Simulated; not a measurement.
# MoH+ (septet): correlated methods under varied settings

What do other methods and options give for MoH+ (septet) at this geometry, and how long do they take?

Method: the settings change from run to run; program: unnamed code, Gaussian basis.

12 further runs of the same task are left out: 2 for a known fault of the program, 6 that didn't finish, 4 set aside as unsound or not needed. Runs told in other sessions of the task aren't counted.

### 1 The system

The geometry is a PBE0/def2-TZVP stationary point (not a proven minimum) of the parent state, kept for this charge and spin. No spin-orbit coupling is included. Elements past krypton take def2 core potentials.

2 atoms, charge 1, spin multiplicity 7.

Atoms are counted from 1 here; the program's logs count them from 0.

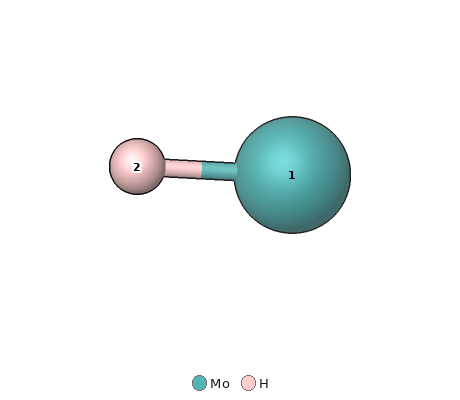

The structure; molybdenum teal, hydrogen pink; atoms are numbered from 1 in the order of the file.

### 2 CCSD on ROHF/def2-mTZVP

File in.yaml:

```yaml
crystal:
  periodic: [false, false, false]
  atoms:
    - {symbol: Mo, position_ang: [0.000000, 0.000000, 0.000000]}
    - {symbol: H, position_ang: [0.000000, 0.000000, 1.666200]}
basis:
  gaussian: {orbitals: def2-mTZVP}
total_charge: 1
magnetization: {spin_polarized: false, initial_magnetization: 6}
correlation: {method: ccsd, electrons: outside_noble_gas}
output: {forces: true}
```

Run with:

```bash
$ dft run in.yaml --threads 1 --pin off --events-out ev --progress --plain --max-ram 2393MiB
```

What it wrote (excerpt; [...] marks lines left out):

```text
Functional definition: HF
  name "HF"
  cite "Fock, Z. Phys. 61, 126 (1930) doi:10.1007/BF01340294"
  parent pbe
[...]
417 factors; integrals over basis functions are off by at most 2.0e-4 eV
[...]
mean field -1844.75170446 eV, -67.7933747214 hartree, gradient 2.8e-6 eV, S^2 12.000000; 3 other end points of the search recorded, 0 dependent functions left out
[...]
determinant -1844.75170446 eV, -67.7933747214 hartree, with singles and doubles -1845.34983754 eV, -67.8153557067 hartree
determinant -1842.12753366 eV, -67.6969382233 hartree, with singles and doubles -1842.64793422 eV, -67.7160625910 hartree
determinant -1841.59107012 eV, -67.6772235517 hartree, with singles and doubles -1842.06039631 eV, -67.6944709710 hartree
determinant -1841.28400617 eV, -67.6659391597 hartree, with singles and doubles -1841.74235263 eV, -67.6827830815 hartree
4 core orbitals not correlated: weight in the atoms' cores, before any rotation towards them, 0.999 or more for the frozen orbitals, at most 0.001 for the correlated occupied ones
reference -1844.75170446 eV, -67.7933747214 hartree; 6, 0 occupied and 26, 32 virtual orbitals, 417 factors
second order -0.49333436 eV of doubles, -0.00000177 eV of singles
cycle   1  -0.60070113 eV  change   -2.8e-2 eV  update   1.3e-2
[...]
cycle   9  -0.60839056 eV  change    2.6e-8 eV  update   1.3e-6
[...]
Total energy: -1845.36009502 eV, -67.8157326621 hartree
Atom 0 at     0.000000     0.000000     0.000000 Å, force    -0.000000     0.000000    -4.427191 eV/Å
Atom 1 at     0.000000     0.000000     1.666200 Å, force     0.000000    -0.000000     4.427191 eV/Å
Dipole moment:     0.000000     0.000000    -0.003836 e Å
```

Run time: 0.99 s. Hardware: 1 thread of Arm Neoverse V2, shared host.

From the report: correlation -0.6084 eV; T1 0.009; largest double amplitude 0.02.

### 3 NEVPT2(6,9)/def2-SVP

File in.yaml:

```yaml
crystal:
  periodic: [false, false, false]
  atoms:
    - {symbol: Mo, position_ang: [0.000000, 0.000000, 0.000000]}
    - {symbol: H, position_ang: [0.000000, 0.000000, 1.666200]}
basis:
  gaussian: {orbitals: def2-SVP}
total_charge: 1
magnetization: {spin_polarized: false, initial_magnetization: 6}
correlation: {method: sc_nevpt2, electrons: outside_noble_gas, active_space: {window: {electrons: 6, orbitals: 9}}}
scf: {lower_state_search: off}
output: {forces: true}
```

Launched as before.

What it wrote (excerpt; [...] marks lines left out):

```text
Functional definition: HF
  name "HF"
  cite "Fock, Z. Phys. 61, 126 (1930) doi:10.1007/BF01340294"
  parent pbe
[...]
380 factors; integrals over basis functions are off by at most 1.5e-3 eV
[...]
mean field -1844.30766239 eV, -67.7770564762 hartree, gradient 1.4e-6 eV, S^2 12.000000; 0 other end points of the search recorded, 0 dependent functions left out
reference -1844.30766239 eV, -67.7770564762 hartree; 10, 4 occupied and 26, 32 virtual orbitals, 380 factors
state -1844.53692162 eV, -67.7854815975 hartree
state -1844.53692162 eV, -67.7854815975 hartree; corrected -1845.44255133 eV, -67.8187628756 hartree
[...]
Total energy: -1845.44255133 eV, -67.8187628756 hartree
Atom 0 at     0.000000     0.000000     0.000000 Å, force    -0.000000     0.000000    -3.885980 eV/Å
Atom 1 at     0.000000     0.000000     1.666200 Å, force     0.000000    -0.000000     3.885980 eV/Å
Dipole moment:    -0.000000     0.000000    -0.006532 e Å
Checks for a lower state left out: stability, starts, cluster_reference, orbital_swaps, neighbouring_geometries, increment
```

It took 1.3 s on 1 thread of Arm Neoverse V2, shared host.

From the report: 40 determinants; active occupations 1.00, 1.00, 1.00, 1.00, 1.00, 1.00, 0.00, 0.00, 0.00.

### 4 CASSCF(6,9)/def2-SVP

File in.yaml:

```yaml
crystal:
  periodic: [false, false, false]
  atoms:
    - {symbol: Mo, position_ang: [0.000000, 0.000000, 0.000000]}
    - {symbol: H, position_ang: [0.000000, 0.000000, 1.666200]}
basis:
  gaussian: {orbitals: def2-SVP}
total_charge: 1
magnetization: {spin_polarized: false, initial_magnetization: 6}
correlation: {active_space: {window: {electrons: 6, orbitals: 9}}}
scf: {lower_state_search: full}
```

Launched as before.

What it wrote:

```text
Functional definition: HF
  name "HF"
  cite "Fock, Z. Phys. 61, 126 (1930) doi:10.1007/BF01340294"
  parent pbe
  exchange = exact_x
  correlation = 0
380 factors; integrals over basis functions are off by at most 1.5e-3 eV
mean field evaluation 1: about -1842.6372 eV, gradient 1.8e1 eV
mean field evaluation 2: about -1842.6446 eV, gradient 1.8e1 eV
mean field evaluation 4: about -1844.2604 eV, gradient 2.8e0 eV
mean field evaluation 8: about -1844.3067 eV, gradient 2.3e-1 eV
mean field evaluation 16: about -1838.0504 eV, gradient 1.9e1 eV
mean field evaluation 32: about -1844.2909 eV, gradient 6.0e-1 eV
mean field evaluation 64: about -1844.1964 eV, gradient 5.2e0 eV
mean field evaluation 96: about -1844.3068 eV, gradient 2.3e-1 eV
mean field evaluation 128: about -1844.3077 eV, gradient 2.7e-6 eV
mean field -1844.30766239 eV, -67.7770564762 hartree, gradient 1.4e-6 eV, S^2 12.000000; 8 other end points of the search recorded, 0 dependent functions left out
reference -1844.30766239 eV, -67.7770564762 hartree; 10, 4 occupied and 26, 32 virtual orbitals, 380 factors
state -1844.53692162 eV, -67.7854815975 hartree
Total energy: -1844.53692162 eV, -67.7854815975 hartree
```

It took 2.5 s on 1 thread of Arm Neoverse V2, shared host.

From the report: 84 determinants; active occupations 1.00, 1.00, 1.00, 1.00, 1.00, 1.00, 0.00, 0.00, 0.00.

### 5 The runs in one table

```csv
level,correlated,functions,energy (eV),time
CCSD on ROHF/def2-mTZVP,outside noble gas,36,-1845.3601,0.99 s
"NEVPT2(6,9)/def2-SVP",outside noble gas,36,-1845.4426,1.3 s
"CASSCF(6,9)/def2-SVP",,36,-1844.5369,2.5 s
```

### 6 Outcome

```
quantity                            value
    runs                                3
quickest  CCSD on ROHF/def2-mTZVP, 0.99 s
 slowest      CASSCF(6,9)/def2-SVP, 2.5 s
```

In words: Total energies in different bases, with other cores or another treatment of relativity can't be set against each other. CASSCF(6,9)/def2-SVP took 2 times as long as CCSD on ROHF/def2-mTZVP; the jobs differ in more than the method.
